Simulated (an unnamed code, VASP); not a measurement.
## Cross-check of TlF between VASP and the unnamed code

Aim: how closely do two programs agree when they are given the same cell, functional and k mesh?

Method: plane waves, with VASP 6.6.1 beside it; single point at LDA, in the unnamed code.

The database entry behind the starting cell is an old determination (1935), so it need not match the best structure at ambient conditions.

## (1) Set-up

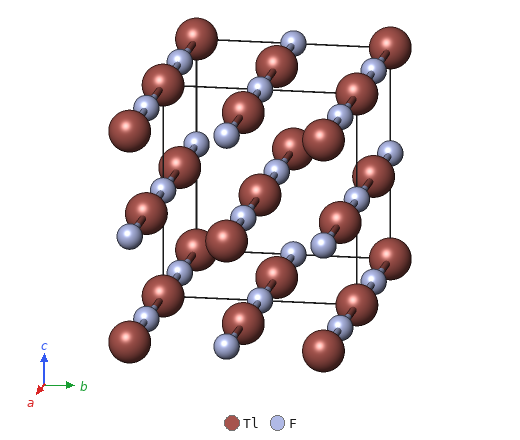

The starting structure, seen slightly off an axis (thallium brown, fluorine light blue). 2×1×1 cells are drawn. This picture shows the conventional cell, with its axes. Some periodic images of atoms are drawn too.

Coordinates:

```cif
data_structure
_symmetry_space_group_name_H-M 'P 1'
_symmetry_Int_Tables_number 1
_cell_length_a 4.0976
_cell_length_b 3.9937
_cell_length_c 3.7758
_cell_angle_alpha 63.586
_cell_angle_beta 60.797
_cell_angle_gamma 55.616
_cell_volume 43.27
loop_
_atom_site_label
_atom_site_type_symbol
_atom_site_fract_x
_atom_site_fract_y
_atom_site_fract_z
_atom_site_occupancy
Tl1 Tl 0.00000 0.00000 0.00000 1
F2 F 0.50000 0.50000 0.50000 1
```

## (2) the unnamed code: single point, LDA

The unnamed code runs on its default PAW (the set named soft_2) files.

A single point gives forces, pressure and levels at one fixed geometry, so differences don't come from the geometry; what else differs is listed under the comparison.

input.yaml

```yaml
crystal:
  lattice:
    - [0.0, 2.7475, 3.04]
    - [2.59, 0.0, 3.04]
    - [2.59, 2.7475, 0.0]
  atoms:
    - { symbol: Tl, position: [0.0, 0.0, 0.0] }
    - { symbol: F, position: [0.5, 0.5, 0.5] }
hamiltonian:
  xc: lda
  pseudopotentials: { kind: paw }
kpoints:
  mp_grid: { grid: [6, 6, 6] }
scf:
  occupations: { method: gaussian, width: 0.01 }
  n_extra_bands: 4
output:
  forces: true
  stress: true
  eigenvalues: true
```

Command:

```
$ dft run input.yaml --threads 2 --pin off --max-ram 4608MiB --backend cpu --events-out ev --progress --plain --runs-dir out
```

Numbers of over 12 decimals in the logs are rounded to 6 here.

Output:

```text
scf.n_extra_bands = 4 over 10 filled bands (N_el = 20.0): the run solves 14 bands
Engine: dft, aarch64-unknown-linux-gnu
Pseudopotentials: kind: paw
Pseudopotential: Tl, paw, valence charge 13, recommended cutoff 420 eV (normal), Tl.paw
Pseudopotential: F, paw, valence charge 7, recommended cutoff 420 eV (normal), F.paw
Functional definition: SPW92
  exchange = slater_x
  correlation = pw_c
Crystal: 2 atoms, lattice volume = 43.265 Å³
Basis set: ecut = 420 eV, 831 PW (Γ)
Bands: 14, of which v1, the nominal top of the filled ones, is band 10 counted from 1 (9 counted from 0)
Symmetry: 8 space group operations
Space group: Fmmm (ITA 69), of the structure as read, at distance tolerance 3.5e-5 Å
k-points: 46 of 216
Non-local potential: Tl, projectors of the file, l = 0: 2, l = 1: 2, l = 2: 2, l = 3: 1
Non-local potential: F, projectors of the file, l = 0: 2, l = 1: 2, l = 2: 1
PAW form: soft (Blöchl's): semilocal exchange-correlation on the pseudo side does not see the compensation charge
PAW frozen core: Tl, regenerated for the run's functional, and the local potential with it (the file was generated under x = pbe(κ = 0.804, μ = 0.219515), c = pbe(β = 0.066725))
PAW frozen core: F, regenerated for the run's functional, and the local potential with it (the file was generated under x = pbe(κ = 0.804, μ = 0.219515), c = pbe(β = 0.066725))
PAW one-centre angular grid: Tl, 590 points (default); XC on 64 Gauss nodes
PAW one-centre angular grid: F, 110 points (default); XC on 64 Gauss nodes
Initial density: superposition of atomic densities (neutral atoms: chi_scale 0, normalization atom), corrected by the library's trained network
Initial wavefunctions: pseudopotential atomic-orbital guess
Functional: x = slater, c = lda
SCF iter   1: F=—  HF=-11940.647280 eV  |F-HF|=—  |Δ(HF+E_count)|=         —  Δρ=1.66e-2  dr2=9.54e-2  ethr=1.77e-3  ⟨swp⟩=6.1  Hψ=3445  notcnv=0
preconditioner: auto → none  [insulator: Δε(μ)=1.548 eV  Ē_g=14.994 eV  σ=0.010 eV  W_gap=1.00  n_scr=12 (ndim 8)  ℏωp=25.2 eV  f_vac=0.039  D(μ)=0.00/eV (n_scr^D=0)  ε∞_Penn≈3.8]
SCF iter   2: F=—  HF=-11940.638123 eV  |F-HF|=—  |Δ(HF+E_count)|=   9.16e-3  Δρ=1.50e-2  dr2=6.38e-2  ethr=4.77e-4  ⟨swp⟩=2.0  Hψ=1645  notcnv=0
SCF iter   3: F=—  HF=-11940.621844 eV  |F-HF|=—  |Δ(HF+E_count)|=   1.63e-2  Δρ=1.29e-3  dr2=4.25e-4  ethr=3.19e-4  ⟨swp⟩=2.0  Hψ=1248  notcnv=0
SCF iter   4: F=—  HF=-11940.621683 eV  |F-HF|=—  |Δ(HF+E_count)|=   1.61e-4  Δρ=4.54e-4  dr2=2.94e-5  ethr=2.12e-6  ⟨swp⟩=2.2  Hψ=1320  notcnv=0
SCF iter   5: F=—  HF=-11940.621674 eV  |F-HF|=—  |Δ(HF+E_count)|=   8.21e-6  Δρ=1.74e-5  dr2=2.01e-7  ethr=1.47e-7  ⟨swp⟩=2.1  Hψ=1108  notcnv=0
SCF iter   6: F=-11940.621674 eV  HF=-11940.621674 eV  |F-HF|=4.67e-9  |Δ(HF+E_count)|=   5.77e-8  Δρ=8.11e-6  dr2=1.35e-8  ethr=5.00e-10  ⟨swp⟩=4.9  Hψ=2537  notcnv=0
SCF 1 converged in 6 iterations: F = -11940.621674 eV  dr2 = 1.35e-8
  greatest PAW one-centre occupation: 0.970 electrons in one spin orbital (limit 2), on the Tl atom at site 0 (counted from 0), in its partial waves of l = 2
SCF converged after 6 iterations
Free energy (F): -11940.621674 eV
Harris-Foulkes:  -11940.621674 eV  (|F-HF|=4.67e-9)
Internal energy: -11940.621674 eV  (E = F + TS)
E sigma→0 (E₀):  -11940.621674 eV
Fermi energy:    6.120535 eV
--- Per-component energies (eV) ---
  E_band       = -54.639408
  E_kinetic    = 535.816655
  E_local      = -1545.164595  (includes V_loc(G=0)·N_el)
  E_nonlocal   = 397.884184
  E_hartree    = 569.380455
  E_xc         = -306.799653
  E_vxc        = -243.638201  (∫ρ·V_xc dr)
  E_paw        = -10053.231214  (= ΣΔE_a)
  E_vpaw       = -338.300892  (= ΣTr[D̂ρ^β])
  E_aug_tail   = 0.002036  (compensation charges beyond the density's cutoff)
  E_ewald      = -1538.481234
  E_core_change = -0.028309  (= ΣΔE_core)
  E_smearing   = -0.000000  (= −TS)
  E_closure    = 0.000000  (closes the sum)
  Σ components = -11940.621674   (vs F -11940.621674, Δ=0.00e0)
--- Forces (eV/Å), atoms counted from 1 ---
  atom   1  Tl     0.00000000     0.00000000     0.00000000
  atom   2  F      0.00000000    -0.00000000    -0.00000000
  max |Σ_I F_I| component: 4.56e-29 eV/Å
--- Stress (GPa, compression-positive) ---
        0.854385      -0.000000       0.000000
       -0.000000      -2.359477       0.000000
        0.000000       0.000000      -4.201717
  P = ⅓ Tr σ = -1.9023 GPa (-19.023 kbar)
--- Band table (eV; the first three rows and the last of 46) ---
  k-point 0: bands = [... 6 lower, 0.1645, 2.2139, 2.4354, 2.6248, 13.8135, 15.0780, 15.9046, 17.2775]
  k-point 1: bands = [... 6 lower, -0.0120, 2.4437, 2.5912, 2.9372, 11.8942, 13.5844, 14.8628, 16.3840]
  k-point 2: bands = [... 6 lower, -0.1496, 2.6573, 2.6955, 4.1227, 8.8118, 12.1894, 13.7507, 16.0707]
  k-point 45: bands = [... 6 lower, 1.4628, 1.9683, 2.2414, 2.2544, 8.2189, 12.7745, 13.1663, 14.6466]
```

It took 1.6 s on 2 threads of Arm Neoverse N1, shared host; peak memory 0.28 GiB; 2.7 s of CPU time.

The run ends at a pressure of -1.90 GPa.

## (3) VASP: single point, LDA

The same cell, functional (in two slightly different forms), mesh and smearing now go to VASP, with its own data sets and cutoff.

Lines of VASP's logs that name or quote its potential files are left out.

INCAR

```
SYSTEM = TlF
PREC = Accurate
ENCUT = 520
EDIFF = 1E-07
NELM = 100
ISMEAR = 0
SIGMA = 0.01
LREAL = .FALSE.
ALGO = Normal
GGA = CA
NBANDS = 16
LORBIT = 11
LWAVE = .FALSE.
LCHARG = .FALSE.
KPAR = 2
```

POSCAR

```
TlF
1.0
    0.0000000000      2.7475000000      3.0400000000
    2.5900000000      0.0000000000      3.0400000000
    2.5900000000      2.7475000000      0.0000000000
Tl F
1 1
Direct
    0.0000000000      0.0000000000      0.0000000000
    0.5000000000      0.5000000000      0.5000000000
```

KPOINTS

```
Automatic mesh
0
Gamma
6 6 6
0 0 0
```

The projector-augmented-wave data sets are Tl_d and F (PBE family, release 64).

Command:

```
$ mpirun -np 2 vasp_std
```

Output:

```text
[banner, memory and clock lines left out]
running    2 mpi-ranks, on    1 nodes
 distrk:  each k-point on    1 cores,    2 groups
 distr:  one band on    1 cores,    1 groups

 POSCAR found type information on POSCAR TlF
 POSCAR found :  2 types and       2 ions
|                                                                             |
|               ----> ADVICE to this user running VASP <----                  |
|                                                                             |
|     You enforced a specific xc type in the INCAR file but a different       |
|     [... a line on the potential file left out ...]
|     I HOPE YOU KNOW WHAT YOU ARE DOING!                                     |
|                                                                             |

 LDA part: xc-table for (Slater(with rela. corr.)+CA(PZ))
 , standard interpolation
 POSCAR, INCAR and KPOINTS ok, starting setup
 FFT: planning ... GRIDC
 FFT: planning ... GRID_SOFT
 FFT: planning ... GRID
 WAVECAR not read
 entering main loop
       N       E                     dE             d eps       ncg     rms          rms(c)
DAV:   1     0.957333448798E+02    0.95733E+02   -0.11019E+04  1536   0.115E+03
DAV:   2    -0.695997581825E+01   -0.10269E+03   -0.10005E+03  1776   0.263E+02
DAV:   3    -0.952303440921E+01   -0.25631E+01   -0.25597E+01  1816   0.403E+01
DAV:   4    -0.953421598744E+01   -0.11182E-01   -0.11181E-01  1928   0.291E+00
DAV:   5    -0.953431081176E+01   -0.94824E-04   -0.94824E-04  1864   0.266E-01    0.547E+00
DAV:   6    -0.850533650807E+01    0.10290E+01   -0.42041E+00  1480   0.192E+01    0.326E+00
DAV:   7    -0.846267773745E+01    0.42659E-01   -0.36595E-01  1576   0.425E+00    0.160E+00
DAV:   8    -0.843020736031E+01    0.32470E-01   -0.75606E-02  1640   0.232E+00    0.265E-01
DAV:   9    -0.842973715849E+01    0.47020E-03   -0.63262E-03  1832   0.498E-01    0.938E-02
DAV:  10    -0.842984322026E+01   -0.10606E-03   -0.88674E-04  1696   0.241E-01    0.398E-02
DAV:  11    -0.842982243540E+01    0.20785E-04   -0.43810E-04  1648   0.157E-01    0.247E-02
DAV:  12    -0.842980302954E+01    0.19406E-04   -0.10595E-04  1648   0.703E-02    0.587E-03
DAV:  13    -0.842980224785E+01    0.78169E-06   -0.90794E-06  1752   0.207E-02    0.114E-03
DAV:  14    -0.842980229731E+01   -0.49457E-07   -0.43913E-07  1840   0.425E-03
   1 F= -.84298023E+01 E0= -.84298023E+01  d E =-.270751E-74
```

From OUTCAR (step 3):

```text
ion  position               nearest neighbor table
   1  0.000  0.000  0.000-   2 2.59   2 2.59   2 2.75   2 2.75
   2  0.500  0.500  0.500-   1 2.59   1 2.59   1 2.75   1 2.75

  LATTYP: Found a face centered orthorhombic cell.
 ALAT       =     5.1800000000
 B/A-ratio  =     1.0608108108
 C/A-ratio  =     1.1737451737

 Subroutine GETGRP returns: Found  8 space group operations
 (whereof  8 operations were pure point group operations)

The static configuration has the point symmetry D_2h.

 Found     46 irreducible k-points:

   k-points           NKPTS =     46   k-points in BZ     NKDIM =     46   number of bands    NBANDS=     16

   dimension x,y,z NGX =    30 NGY =   30 NGZ =   28
   dimension x,y,z NGXF=    60 NGYF=   60 NGZF=   56

   ENCUT  =  520.0 eV  38.22 Ry    6.18 a.u.   7.62  7.43  7.02*2*pi/ulx,y,z

   NELECT =      20.0000    total number of electrons

 k-points in reciprocal lattice and weights: Automatic mesh
   0.00000000  0.00000000  0.00000000       0.005
   0.16666667  0.00000000  0.00000000       0.037
   0.33333333  0.00000000 -0.00000000       0.037
   0.50000000  0.00000000 -0.00000000       0.019
   0.16666667  0.16666667  0.00000000       0.009
   0.33333333  0.16666667 -0.00000000       0.037
   0.50000000  0.16666667 -0.00000000       0.037
  -0.33333333  0.16666667  0.00000000       0.037
  -0.16666667  0.16666667 -0.00000000       0.019
[...]
-0.16666667  0.33333333  0.50000000       0.009
   0.00000000  0.50000000  0.50000000       0.005

 average (electrostatic) potential at core
       1 -85.2394       2 -75.1163

 E-fermi :   2.2721

 k-point     1 :       0.0000    0.0000    0.0000
  band No.  band energies     occupation
    ...
      6      -7.1105      2.00000
      7      -2.9253      2.00000
      8      -0.8951      2.00000
      9      -0.6732      2.00000
     10      -0.4833      2.00000
     11      10.7162      0.00000
     12      11.9867      0.00000
     13      12.8170      0.00000
     14      14.1612      0.00000
     15      14.9356      0.00000
    ...

 k-point     2 :       0.1667    0.0000    0.0000
  band No.  band energies     occupation
    ...
      6      -7.1621      2.00000
      7      -3.1053      2.00000
      8      -0.6637      2.00000
      9      -0.5162      2.00000
     10      -0.1664      2.00000
     11       8.7950      0.00000
     12      10.4863      0.00000
     13      11.7686      0.00000
     14      13.2798      0.00000
     15      15.8106      0.00000
    ...

 k-point     3 :       0.3333    0.0000   -0.0000
  band No.  band energies     occupation
    ...
      6      -7.1639      2.00000
      7      -3.2449      2.00000
      8      -0.4491      2.00000
      9      -0.4102      2.00000
     10       1.0269      2.00000
     11       5.7067      0.00000
     12       9.0850      0.00000
     13      10.6509      0.00000
     14      12.9742      0.00000
     15      16.3909      0.00000
    ...

  Total        0.2271008     -0.6677834     -1.1847198      0.0000000      0.0000000      0.0000000
  in kB        8.4098485    -24.7289203    -43.8717741      0.0000000      0.0000000      0.0000000
  external PRESSURE =     -20.0636153 kB  Pullay stress =       0.0000000 kB

  energy-cutoff  :      520.00
  volume of cell :       43.27
      direct lattice vectors                 reciprocal lattice vectors
     0.000000000  2.747500000  3.040000000    -0.193050193  0.181983621  0.164473684
     2.590000000  0.000000000  3.040000000     0.193050193 -0.181983621  0.164473684
     2.590000000  2.747500000  0.000000000     0.193050193  0.181983621 -0.164473684

 POSITION                                       TOTAL-FORCE (eV/Angst)
 -----------------------------------------------------------------------------------
      0.00000      0.00000      0.00000         0.000000      0.000000      0.000000
      2.59000      2.74750      3.04000        -0.000000     -0.000000     -0.000000
 -----------------------------------------------------------------------------------
    total drift:                                0.000000      0.000000      0.000000

  FREE ENERGIE OF THE ION-ELECTRON SYSTEM (eV)
  ---------------------------------------------------
  free  energy   TOTEN  =        -8.4298022973 eV

  energy  without entropy=       -8.4298022973  energy(sigma->0) =       -8.42980230

 total charge
# of ion       s       p       d       tot
------------------------------------------
    1        1.291   0.129   9.679  11.099
    2        1.736   4.267   0.000   6.003
--------------------------------------------------
tot          3.027   4.396   9.679  17.102

[... 3 further parts left out ...]
```

The run ends at a pressure of -2.01 GPa.

## (4) Side by side

Known differences besides the PAW data sets themselves: the two LDA forms differ slightly; the cutoff is 420 eV in the unnamed code and 520 eV in VASP; the unnamed code makes its cores anew for this functional, VASP keeps those of its PBE data sets. Total energies have different zeros and are not compared.

The two programs side by side:

```csv
quantity,unnamed code,VASP,difference
pressure (GPa),-1.90,-2.01,+0.10
gap on the k mesh (eV),1.787,1.751,+0.036
```

The unnamed code's pressure holds a Pulay correction of 0.42 GPa; VASP's holds none.

## (5) Results

- difference in gap on the k mesh (single point, LDA): 0.036 eV

**Reading.** The difference in gap on the k mesh is 0.036 eV (single point, LDA), within the 0.08 eV picked in this series as the mark of a large difference. Differences of this kind measure data sets and numerical settings, not the functional's error against experiment.

[Lines on the potential files, build, host, timing and source positions are cut from VASP's logs without a mark.]

[Logs are printed without paths, hosts, clocks, repeated set-up lines and the standing remarks that a program may print on its own settings, such as how far it seeks lower states.]

[Hosts, paths, dates, database ids (printed as entryN), source tags and the programs' standing remarks are cut or masked in the printed files.]
